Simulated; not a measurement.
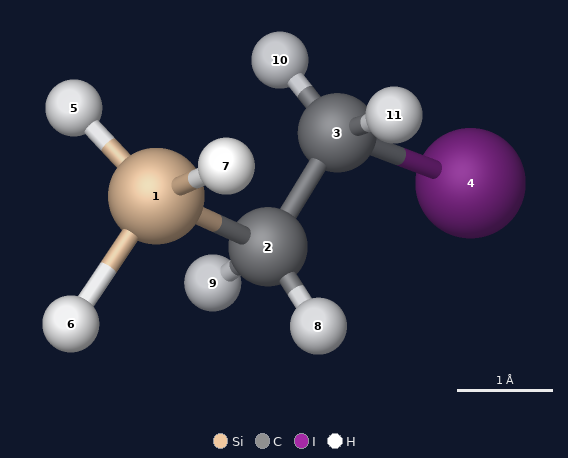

Fig. 1: The structure as given in the input (ball-and-stick view, seen at a tilt; atoms are numbered from 1 in the order of the input). Bond lengths as drawn: C–C 1.49 Å, C–H 1.02 to 1.16 Å, C–I 2.14 Å, C–Si 1.85 Å and H–Si 1.32 to 1.66 Å.

# Single-point calculation, with input and output: C2H7ISi

- system: C2H7ISi
- method: RKS B97M-V/STO-3G

The geometry was changed on purpose from one at this level: PBE0-D4/def2-TZVP. Figures and captions count atoms from 1; the log counts them from 0 in places.

### Input
```yaml
crystal:
  periodic: [false, false, false]
  atoms:
    - {symbol: Si, position_ang: [0.133560, 1.446870, 0.025606]}
    - {symbol: C, position_ang: [-0.505289, -0.277042, 0.210475]}
    - {symbol: C, position_ang: [0.481121, -1.223140, -0.390683]}
    - {symbol: I, position_ang: [-0.170345, -3.248301, -0.200121]}
    - {symbol: H, position_ang: [0.397986, 1.808281, -1.220605]}
    - {symbol: H, position_ang: [-1.087960, 2.449106, 0.547722]}
    - {symbol: H, position_ang: [1.246284, 1.699797, 0.990886]}
    - {symbol: H, position_ang: [-0.829369, -0.409671, 1.198478]}
    - {symbol: H, position_ang: [-1.372363, -0.308341, -0.327820]}
    - {symbol: H, position_ang: [0.689743, -1.075930, -1.417598]}
    - {symbol: H, position_ang: [1.304960, -1.044308, 0.404061]}
basis:
  gaussian: {orbitals: STO-3G}
hamiltonian: {xc: {name: B97M-V}}
output: {forces: true}
```

Run on 4 threads of Arm Neoverse V1, 23 GiB of memory available, shared host.

Run as:
```bash
dft run in.yaml --threads 4 --pin off --events-out ev --progress --plain --max-ram 10444MiB
```

### Output
```
Functional definition: B97M-V
  name "B97M-V"
  cite "Mardirossian & Head-Gordon, J. Chem. Phys. 142, 074111 (2015) doi:10.1063/1.4907719"
  cite "Becke, J. Chem. Phys. 107, 8554 (1997) doi:10.1063/1.475007"
  cite "Vydrov & Van Voorhis, J. Chem. Phys. 133, 244103 (2010) doi:10.1063/1.3521275"
  # Of w^i u^j: cxij and so on, Table III.
  parameter cx00 = 1.000
  parameter cx01 = 1.308
  parameter cx02 = 1.901
  parameter cx10 = 0.416
  parameter cx11 = 3.070
  parameter css00 = 1.000
  parameter css02 = -1.855
  parameter css10 = -5.668
  parameter css32 = -20.497
  parameter css42 = -20.364
  parameter cos00 = 1.000
  parameter cos01 = 1.573
  parameter cos03 = -6.298
  parameter cos10 = 2.535
  parameter cos32 = -6.427
  parameter b = 6.0
  parameter c = 0.01
  gx(w, u) = cx00 + cx01*u + cx02*u^2 + (cx10 + cx11*u)*w
  gss(w, u) = css00 + css02*u^2 + css10*w + (css32*w^3 + css42*w^4)*u^2
  gos(w, u) = cos00 + cos01*u + cos03*u^3 + cos10*w + cos32*w^3*u^2
  exchange = spin_sum(e_x_unif_s*gx(b97_w, b97_u_x))
  correlation = spin_sum(e_c_pw_mod_same_spin*gss(b97_w, b97_u_same))
      + integral(e_c_pw_mod_opposite_spin*gos(b97_w_opposite, b97_u_opposite)) + vv10(b, c)
626 factors; integrals over basis functions are off by at most 3.9e-5 eV
mean field evaluation 1: about -196411.5084 eV, gradient 1.7e1 eV
mean field evaluation 2: about -196411.3086 eV, gradient 1.8e1 eV
mean field evaluation 4: about -196412.5510 eV, gradient 3.9e-1 eV
mean field evaluation 8: about -196412.4753 eV, gradient 1.7e-2 eV
mean field -196412.47526645 eV, -7218.0253328846 hartree, gradient 5.4e-5 eV, S^2 0.000000; 0 other end points of the search recorded, 0 dependent functions left out
the calculation of the forces begins
reference -196412.47530398 eV, -7218.0253342638 hartree; 43, 43 occupied and 10, 10 virtual orbitals, 626 factors
Total energy: -196412.47530398 eV, -7218.0253342638 hartree
Atom 0 at     0.133560     1.446870     0.025606 Å, force    -3.032921     2.850467     6.206357 eV/Å
Atom 1 at    -0.505289    -0.277042     0.210475 Å, force     0.689461     1.974906    -1.479208 eV/Å
Atom 2 at     0.481121    -1.223140    -0.390683 Å, force     1.405079    -0.967400     5.197536 eV/Å
Atom 3 at    -0.170345    -3.248301    -0.200121 Å, force    -0.049777    -0.748641    -0.048498 eV/Å
Atom 4 at     0.397986     1.808281    -1.220605 Å, force     1.063268     0.777759    -3.622802 eV/Å
Atom 5 at    -1.087960     2.449106     0.547722 Å, force     2.683533    -2.183985    -1.212310 eV/Å
Atom 6 at     1.246284     1.699797     0.990886 Å, force    -0.615863    -0.297093    -1.061743 eV/Å
Atom 7 at    -0.829369    -0.409671     1.198478 Å, force     0.288655    -0.969632     2.066733 eV/Å
Atom 8 at    -1.372363    -0.308341    -0.327820 Å, force    -3.259164    -0.069503    -2.023384 eV/Å
Atom 9 at     0.689743    -1.075930    -1.417598 Å, force     0.854268     0.770276    -1.349810 eV/Å
Atom 10 at     1.304960    -1.044308     0.404061 Å, force    -0.026539    -1.137154    -2.672872 eV/Å
Dipole moment:     0.136458     0.349275    -0.076296 e Å
```

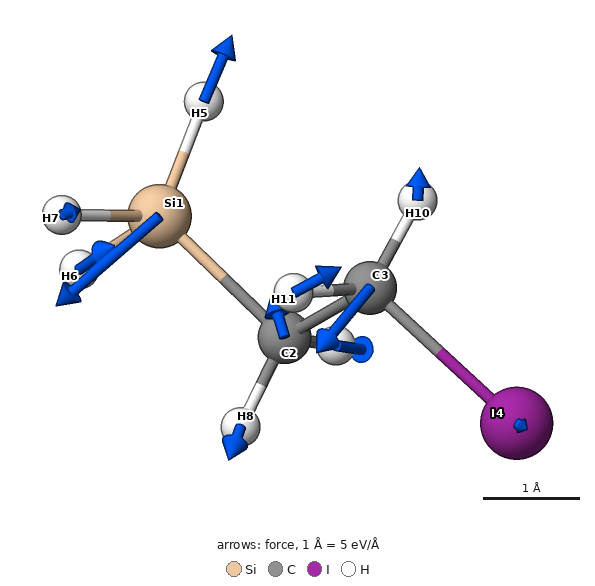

Fig. 2: Forces on the atoms as blue arrows (ball-and-stick view, seen at a tilt; atoms are numbered from 1 in the order of the input). The largest act on Si1 (7.47 eV/Å); C3 (5.47 eV/Å); H5 (3.85 eV/Å); H9 (3.84 eV/Å), among others. The geometry is not a stationary point of this energy.

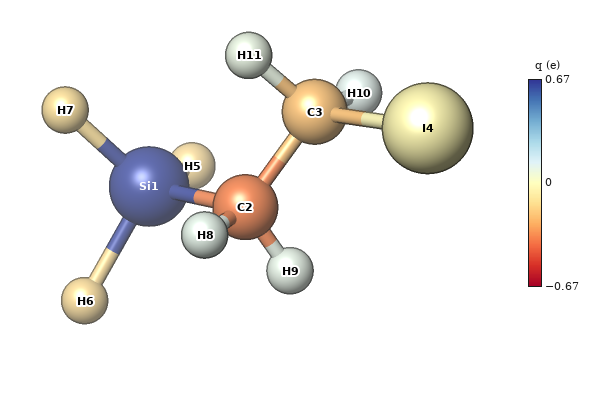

Fig. 3: Mulliken charges, as the colour of each atom (ball-and-stick view, seen at a tilt; atoms are numbered from 1 in the order of the input; Mulliken charges depend strongly on the basis). By element: Si +0.63, C −0.35 to −0.21, I −0.03 and H −0.15 to +0.11 e.

### Summary

```csv
quantity,value
outcome,converged
total energy,−196412.4753 eV
SCF solution under orbital rotations,stable
largest force (length of the vector),7.473 eV/Å
dipole moment,1.84 D
wall time,3.5 s (CPU time 13 s)
peak memory,0.19 GiB
```
